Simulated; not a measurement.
Single-point calculation of H2O

- system: H2O
- method: RKS B2PLYP (frozen core)/def2-TZVPP

The geometry comes from this level: PBE0-D4/def2-TZVP.

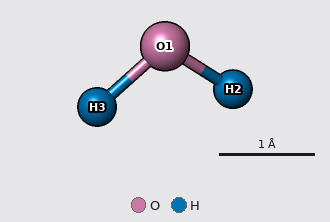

**Figure 1.** The structure (ball-and-stick view, seen at a tilt; atoms are numbered from 1 in the order of the input).

The input
```yaml
crystal:
  periodic: [false, false, false]
  atoms:
    - {symbol: O, position_ang: [0.466586, -1.149160, 0.908464]}
    - {symbol: H, position_ang: [1.345910, -0.972143, 1.249415]}
    - {symbol: H, position_ang: [0.566788, -1.923559, 0.350734]}
basis:
  gaussian: {orbitals: def2-TZVPP}
hamiltonian: {xc: {name: B2PLYP}}
```

Run as:
```bash
dft run in.yaml --threads 4 --pin off --events-out ev --progress --plain --max-ram 9574MiB
```

Log
```
Functional definition: B2PLYP
  name "B2PLYP"
  cite "Grimme, J. Chem. Phys. 124, 034108 (2006) doi:10.1063/1.2148954"
  cite "Becke, Phys. Rev. A 38, 3098 (1988) doi:10.1103/PhysRevA.38.3098"
  cite "Lee, Yang & Parr, Phys. Rev. B 37, 785 (1988) doi:10.1103/PhysRevB.37.785"
  parameter a = 0.53
  parameter c = 0.27
  exchange = (1 - a)*b88_x + a*exact_x
  correlation = (1 - c)*lyp_c + c*(mp2_os + mp2_ss)
361 factors; integrals over basis functions are off by at most 7.6e-4 eV
mean field evaluation 1: about -2074.0671 eV, gradient 4.3e1 eV
mean field evaluation 2: about -2074.0672 eV, gradient 4.3e1 eV
mean field evaluation 4: about -2077.0364 eV, gradient 8.3e-1 eV
mean field evaluation 8: about -2077.0383 eV, gradient 4.7e-3 eV
mean field evaluation 16: about -2077.0383 eV, gradient 8.4e-7 eV
mean field -2077.03827832 eV, -76.3297488612 hartree, gradient 8.4e-7 eV, S^2 0.000000; 0 other end points of the search recorded, 0 dependent functions left out
1 core orbitals not correlated: weight in the atoms' cores, before any rotation towards them, 1.000 or more for the frozen orbitals, at most 0.000 for the correlated occupied ones
reference -2077.03836335 eV, -76.3297519859 hartree; 4, 4 occupied and 54, 54 virtual orbitals, 361 factors
second order -8.41873287 eV of doubles, -0.00000000 eV of singles
Total energy: -2079.31142122 eV, -76.4132853220 hartree
```

Results in brief

| quantity | value |
| --- | --- |
| outcome | converged |
| total energy | −2079.3114 eV |
| mean-field energy | −2077.0384 eV |
| SCF solution under orbital rotations | stable |
| hardware | 4 threads of Intel Xeon @ 2.50GHz, 180 GiB of memory available, shared host |
| wall time | 0.87 s (CPU time 1.4 s) |
| peak memory | 0.48 GiB |
